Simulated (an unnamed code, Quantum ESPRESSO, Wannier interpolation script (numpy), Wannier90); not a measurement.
# Fe: Hall conductivities by two programs, part 2 of 2

The same cell of Fe goes through two programs. Which numbers are robust?

unnamed code, and Quantum ESPRESSO with Wannier90; PBEsol, plane waves, spinors with spin–orbit coupling; Wannier interpolation.

So far. Step 4 (Sums over the zone): On the meshes from coarse to fine the spin Hall component z:xy at 300 K reads 74, 66 and 85 (hbar/e) S/cm. The last step changes it by about 22 %, so the sum is not converged. Step 5 (The state with spin–orbit coupling, Quantum ESPRESSO): The run ends ferromagnetic, in the typed pattern.

The database entry behind the starting cell differs from later determinations by our own check (an axis about 0.7 % long against later determinations), so it need not match the best structure at ambient conditions.

**7. Overlaps, projections and spin matrices**

Level of this step: PBEsol plane-wave DFT on spinors with spin-orbit coupling, PseudoDojo norm-conserving fully relativistic potentials; Wannier functions (Quantum ESPRESSO).

Overlaps between neighbouring points give spreads and the position operator; the spin matrices serve the spin current.

Input file pw2wan.in:

```
&inputpp
  outdir = './tmp', prefix = 'w', seedname = 'w'
  write_mmn = .true., write_amn = .true., write_spn = .true., spn_formatted = .true.
/
```

On the command line:

```bash
OMP_NUM_THREADS=1 mpirun -n 2 pw2wannier90.x -in pw2wan.in > pw2wannier90.out
```

The log of the run:

```text
[excerpt: banner, timings and solver notes left out]
[banner, memory and clock lines left out]
     Reading nscf_save data
     ./tmp/w.save/
     IMPORTANT: XC functional enforced from input :
     Exchange-correlation= PBESOL
                           (   1   4  10   8   0   0   0)
     Any further DFT definition will be discarded
     Please, verify this is what you really want
     Reading collected, re-writing distributed wavefunctions
      Spin CASE ( non-collinear )
  Wannier mode is: standalone
  -----------------
  *** Reading nnkp
  -----------------
[...]
0.000000    0.000000    0.000000  0  1  1    1.000000
    0.000000    0.000000    0.000000  1  1  1    1.000000
[... cut ...]
  AMN calculated
  ---------------
  *** Compute  M
  ---------------
  Number of local k points =      343
     341     342     343
  MMN calculated
  ------------------
  *** Compute  Spin
  ------------------
  Number of local k points =      343
     341     342     343
  SPIN calculated
  *** Orbital terms are not computed
  *** SHC terms are not computed
  ----------------
  *** Write bands
  ----------------
  *** Plot info is not printed
  *** Parity info is not printed
  ------------
  *** Stop pp
  ------------
     Internal routines:
     Internal routines:
```

**8. Wannier90**

The subspace is chosen for smoothness across the zone with the frozen states kept; with no localisation steps the functions are the projections of the trial orbitals on that subspace.

Input file w.win:

```
num_wann = 18
num_bands = 38
exclude_bands = 1-8
dis_win_max = 67.1
dis_froz_max = 20.11
dis_num_iter = 100
dis_conv_tol = 1e-7
dis_mix_ratio = 0.8
num_iter = 0
conv_tol = 1e-6
conv_window = 4
num_print_cycles = 50
guiding_centres = true
spinors = true
spn_formatted = true
write_u_matrices = true
begin projections
f=0.000000,0.000000,0.000000:s;p;d
end projections
begin unit_cell_cart
ang
 -1.44300000 1.44300000 1.44300000
 1.44300000 -1.44300000 1.44300000
 1.44300000 1.44300000 -1.44300000
end unit_cell_cart
begin atoms_frac
Fe 0.00000000 0.00000000 0.00000000
end atoms_frac
mp_grid = 7 7 7
begin kpoints
 0.0000000000 0.0000000000 0.0000000000
 0.0000000000 0.0000000000 0.1428571429
 0.0000000000 0.0000000000 0.2857142857
 ... (the rest of the uniform mesh)
end kpoints
```

On the command line:

```bash
OMP_NUM_THREADS=1 mpirun -n 2 wannier90.x w > wannier90.out
```

The log of the run:

```text
[excerpt: banners, tables of k-points and intermediate centres left out]
                                    SYSTEM
                                    ------
                              Lattice Vectors (Ang)
                    a_1    -1.443000   1.443000   1.443000
                    a_2     1.443000  -1.443000   1.443000
                    a_3     1.443000   1.443000  -1.443000
                   Unit Cell Volume:      12.01874  (Ang^3)
                        Reciprocal-Space Vectors (Ang^-1)
                    b_1     0.000000   2.177126   2.177126
[...]
 All done: wannier90 exiting
```

This step gave:

| Item | Value |
| --- | --- |
| gauge-invariant spread | 10.07 Å² |
| diagonal spread | 6.24e-5 Å² |
| off-diagonal spread | 8.276 Å² |
| total spread | 18.35 Å² |

Interpolated by postw90 (geninterp) along a path through the zone, the model misses the run's bands near the Fermi energy by 6.5 meV r.m.s. (52 meV at most).

**9. Interpolation on dense meshes**

The same sums are made on Wannier90's model.

A script takes Wannier90's subspace and gauge as they are, with no iterations of its own, and reads the exact spin matrices. Pairs of states closer than 0.02 eV are damped in the spin and orbital sums (the key broadening serves the optics alone). Meshes are rounded to multiples of the Wannier mesh, and the results are averaged over the point group, which imposes its zeros and equalities. The key l_leaves_out drops the listed p shells from the orbital operator. Vectors are given as (σ_yz, σ_zx, σ_xy). The axis is that of the majority spin, which the programs print as a positive magnetization (up less down electrons); the magnetic moment of electrons points against their spin, so papers that count along it give the other sign.

Input file berry.in:

```
seed = w
model = wannier90
reduce_mesh = true
fermi_energy = 17.10999
temperature = 300
threads = 2
electrons = 8
moments = 0.000 0.000 2.328
meshes = 35 35 35  70 70 70  105 105 105
outer_window = 8.75 67.1
frozen_window = 8.75 20.11
l_leaves_out = 2  # p shells of the metals
broadening = 0.1
plane = -0.5 -0.0 -0.5  1 0 0  0 0 1
plane_points = 61
node_window = 0.2
node_mesh = 14
```

On the command line:

```bash
python berry.py berry.in
```

The log of the run:

```text
Wannier interpolation of Berry-phase quantities

 bands 38, functions 18, k-points 343 (7 7 7), neighbours 12
 states in the outer window: 30 to 37; frozen: 10 to 12
 subspace: Omega_I = 10.0749 A^2 [...]; least singular value of the projections 2.42e-01; [...]; share on the trial orbitals 0.9846
 total spread 18.3508 A^2
   n      centre (A)                     spread (A^2)
   1    0.0000    0.0000    0.0000     1.6202
   2    0.0000    0.0000    0.0000     1.6635
   3    0.0000    0.0000    0.0000     1.5865
   4    0.0000    0.0000    0.0000     1.6224
   5    0.0000    0.0000    0.0000     1.5862
   6    0.0000    0.0000    0.0000     1.6224
[...]
sums are averaged over 16 operations of the point group (8 with time reversal)
 Fermi level of the model for 8 electrons at 300 K: 17.1031 eV (-7 meV from the typed one)
 model ready after 6 s

 anomalous Hall conductivity at the Fermi level (S/cm)
   mesh            T = 0: yz          zx          xy    |  T: yz          zx          xy       seconds   points summed
   35   35   35          0.0         0.0      -807.0  |         0.0         0.0      -772.0       9.7     42875
   70   70   70          0.0         0.0      -854.1  |         0.0         0.0      -774.5       7.9     34986
  105  105  105          0.0         0.0      -809.6  |         0.0         0.0      -750.1      22.1     98784
 mesh 35 35 35: spin Hall z:xy x:yz y:zx      84.4     581.0     560.8; orbital    2004.9    2040.3    2016.6; Nernst   0.000   0.000  -0.490
 mesh 70 70 70: spin Hall z:xy x:yz y:zx      63.3     516.1     516.4; orbital    2029.0    2050.1    2044.7; Nernst   0.000   0.000  -0.981
 mesh 105 105 105: spin Hall z:xy x:yz y:zx      89.1     687.8     705.5; orbital    2026.6    2045.9    2037.3; Nernst   0.000   0.000  -0.829
 largest part removed by the averaging on the shifted mesh 35 35 35 (noise of model and mesh): ahc 25, shc 191, ohc 22

 at the Fermi level, T = 300 K: states below 8.000, density of states 1.122 /eV a cell
 anomalous Nernst conductivity yz zx xy (A/(m K)):     0.000     0.000    -0.829
 plasma energies xx yy zz (eV):    6.202    6.202    6.178
 spin moment of the model (muB):    0.000    0.000    2.308
 orbital moment about the atoms (muB):   0.0000   0.0000   0.0607
 spin Hall conductivity ((hbar/e) S/cm); rows current, columns field
   x         0.0        0.0        0.0
             0.0        0.0      687.8
             0.0     -705.5        0.0
   y         0.0        0.0     -687.8
             0.0        0.0        0.0
           705.5        0.0        0.0
   z         0.0       89.1        0.0
           -89.1        0.0        0.0
             0.0        0.0        0.0
 orbital (atom-centred) Hall conductivity ((hbar/e) S/cm); rows current, columns field
   x         0.0        0.0        0.0
             0.0        0.0     2045.9
             0.0    -2037.3        0.0
   y         0.0        0.0    -2045.9
             0.0        0.0        0.0
          2037.3        0.0        0.0
   z         0.0     2026.6        0.0
         -2026.6        0.0        0.0
             0.0        0.0        0.0
[...]
curvature map on 61 x 61 points: largest |Omega| x y z (A^2)       25.3       25.3       17.6

 touching points of neighbouring bands within 0.2 eV: 33 found (3 s; the search isn't exhaustive)
    k (fractional)              lower band  E-EF (eV)  Chern number
  -0.1595   0.1595   0.1786        8      -0.057 line or unresolved
   0.1595  -0.1595   0.1786        8      -0.057 line or unresolved
  -0.1225   0.1225  -0.1127        8      -0.095 line or unresolved
   0.1225  -0.1225  -0.1127        8      -0.095 line or unresolved
   0.0871  -0.0871   0.0938        8      -0.096 line or unresolved
  -0.0871   0.0871   0.0938        8      -0.096 line or unresolved
   0.0741  -0.0741  -0.0735        8      -0.093 line or unresolved
  -0.0741   0.0741  -0.0735        8      -0.093 line or unresolved
   0.0844  -0.0844   0.0906        8      -0.095 line or unresolved
  -0.1629   0.1629   0.1886        8      -0.055 line or unresolved
   0.1629  -0.1629   0.1886        8      -0.055 line or unresolved
   0.2120  -0.2120  -0.4020        7      -0.113 line or unresolved
  -0.2120   0.2120  -0.4020        7      -0.113 line or unresolved
  -0.2446   0.2446  -0.4890        7       0.160 line or unresolved
   0.2446  -0.2446  -0.4890        7       0.160 line or unresolved
  -0.1801   0.1801   0.1602        8      -0.056 line or unresolved
   0.1801  -0.1801   0.1602        8      -0.056 line or unresolved
  -0.4728  -0.4728   0.4728        6       0.024       +1
   0.0355   0.0355  -0.0355        9      -0.052       -1
   0.2442  -0.2442  -0.4846        7       0.156 line or unresolved
  -0.2442   0.2442  -0.4846        7       0.156 line or unresolved
   0.0765  -0.0765   0.0742        8      -0.093 line or unresolved
  -0.4339   0.4339   0.2299        7       0.030 line or unresolved
   0.4339  -0.4339   0.2299        7       0.030 line or unresolved
  -0.4256   0.4256  -0.2259        7      -0.003 line or unresolved
   0.4256  -0.4256  -0.2259        7      -0.003 line or unresolved
   0.4521  -0.4521   0.2371        7       0.092 line or unresolved
  -0.4521   0.4521   0.2371        7       0.092 line or unresolved
   0.2258  -0.2263  -0.4256        7      -0.002 line or unresolved
  -0.2263   0.2258  -0.4256        7      -0.002 line or unresolved
   0.2352  -0.2352   0.4468        7       0.075 line or unresolved
  -0.2352   0.2352   0.4468        7       0.075 line or unresolved
  -0.0355  -0.0355   0.0355        9      -0.052       +1

 done after 51 s
```

Wall time 52 s (2 threads); peak memory 0.5 GiB; 95 s of CPU time.

The model follows the run's bands within 1.5 eV of the Fermi energy to 6.5 meV r.m.s. and 52 meV at worst, inside the 50 and 400 meV that were set as limits.

On the meshes from coarse to fine the Hall conductivity along the spin axis at 300 K reads -772, -775 and -750 S/cm. The last step changes it by about 3 %.

On the meshes from coarse to fine the spin Hall component z:xy at 300 K reads 84, 63 and 89 (hbar/e) S/cm. The last step changes it by about 29 %, so the sum is not converged.

**10. The two chains compared**

Potentials: norm-conserving in the unnamed code, norm-conserving in Quantum ESPRESSO (the same PseudoDojo files). Cutoffs 980 and 1047.6 eV, self-consistent meshes 10×10×10 and 10×10×10, smearing 0.05 and 0.05 eV.

```
                                              quantity   unnamed  Quantum ESPRESSO
          Hall conductivity along the spin axis (S/cm)      -756              -750
                spin Hall conductivity ((hbar/e) S/cm)        85                89
miss along the path near the Fermi energy, r.m.s. (eV)  0.006997            0.0065
```

The runs together. Table of anomalous Hall conductivity by shift of the Fermi energy, zero at the neutral filling:

```
shift of the Fermi energy (eV)  unnamed (S/cm)  Quantum ESPRESSO (S/cm)
                          -1.4            451                      462
                          -1.2           -441                     -471
                          -1.0          -1634                    -1280
                          -0.8            398                      335
                          -0.6            316                      335
                          -0.4           -277                     -294
                          -0.2           -582                     -554
                           0.0           -755                     -750
                           0.2          -5264                     -603
                           0.4           -493                     -406
                           0.6           -394                     -401
                           0.8           -372                     -369
                           1.0           -352                     -350
                           1.2           -394                     -399
                           1.4           -419                     -422
```

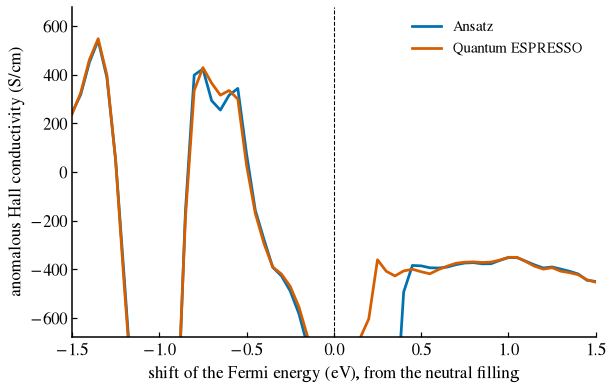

Anomalous Hall conductivity against shift of the Fermi energy.

**11. A check by hand**

The volume an atom is 12.02 Å³, and its cube root, d = 2.29 Å, serves as a length scale. One conductance quantum over that length gives (e²/h)/d = 3.874×10⁻⁵ S / 2.29×10⁻⁸ cm = 1692 S/cm. The computed -750 S/cm is -0.44 of that. For a sample with a resistivity of 50 μΩ cm (σ = 2×10⁴ S/cm, a value assumed for the example) the Hall angle would be -750/20000 = -3.8 %.

**12. Results**

| Quantity | Value |
| --- | --- |
| Hall conductivity along the spin axis, the unnamed code | -756 S/cm |
| Hall conductivity along the spin axis, Quantum ESPRESSO | -750 S/cm |
| spin Hall conductivity, the unnamed code | 85 (hbar/e) S/cm |
| spin Hall conductivity, Quantum ESPRESSO | 89 (hbar/e) S/cm |

What this shows: The Hall conductivities, -756 and -750, differ by 0.79 % of the larger, which lies inside the last mesh step of the sums (90), so no difference between the programs is shown. The spin Hall conductivities, 85 and 89, differ by 4.5 % of the larger, which lies inside the last mesh step of the sums (26), so no difference between the programs is shown. In doubt for the unnamed code: the Hall value (not converged in the mesh) and the spin Hall value (not converged in the mesh; on the coarsest mesh the averaging over the point group removed a part that isn't small against it). A shift of the Fermi energy by ±0.1 eV moves the largest component of the unnamed-code model between -849 and -730 S/cm. Narrow spikes in the scan can be artefacts of the mesh. In doubt for Quantum ESPRESSO: the spin Hall value (not converged in the mesh; on the coarsest mesh the averaging over the point group removed a part that isn't small against it). Over the scan the two curves (xy) lie furthest apart at a shift of 0.25 eV (-9548 against -360), which is 96 % of the larger curve's peak. Both models are summed by one script on like meshes, so this tests the states and the Wannier functions, not the sum. The spin operators differ too: projected for the unnamed code, exact for Quantum ESPRESSO. postw90, at 0 K, on coarse meshes and at the typed Fermi energy, gives a Hall vector of (-1, -1, -583) S/cm on 21×21×21 and a spin Hall component z:xy of 59.8 on 21×21×21; sums at 0 K on such meshes scatter, so these are rough checks. The self-consistent runs give net moments of 2.26 and 2.26 μB a cell. In the results only the spin Hall component with the spin along the moments is given; where spin–orbit splittings are small, it also hangs on the damping of close pairs (0.02 eV here). Only the intrinsic part is computed; wherever there are carriers, scattering adds side-jump and skew parts of either sign. The typed magnetic state was kept.

Computed beside measured (counted along the magnetisation):

```
             run  computed (S/cm)  measured  ratio
         unnamed              756      1032   0.73
Quantum ESPRESSO              750      1032   0.73
```

**Verdict.** The last run gives 0.73 of the measured value, the right size but not more. The cited paper computes 753 S/cm itself, close to the value here, so the miss is not peculiar to this run. The direction of the moments in the measurement isn't matched here. Measured values hold side-jump and skew-scattering parts, disorder and temperature, and differ between samples; the intrinsic part is sensitive to where the functional puts states near the Fermi energy.

[Logs and program files are shortened in this print: banners, set-up blocks, solver, clock and traceback lines can be left out without a mark of their own.]

[Logs are printed without paths, hosts, clocks, repeated set-up lines and the standing remarks that a program may print on its own settings, such as how far it seeks lower states.]

[Hosts, paths, dates, database ids (printed as entryN), source tags and the programs' standing remarks are cut or masked in the printed files.]

[Where a cell is said to come from a database of computed structures, the database is the Materials Project.]

[Lattice constants of own cells that a recipe calls measured were typed without a cited source.]

[This study's Quantum ESPRESSO runs used version 7.5.]
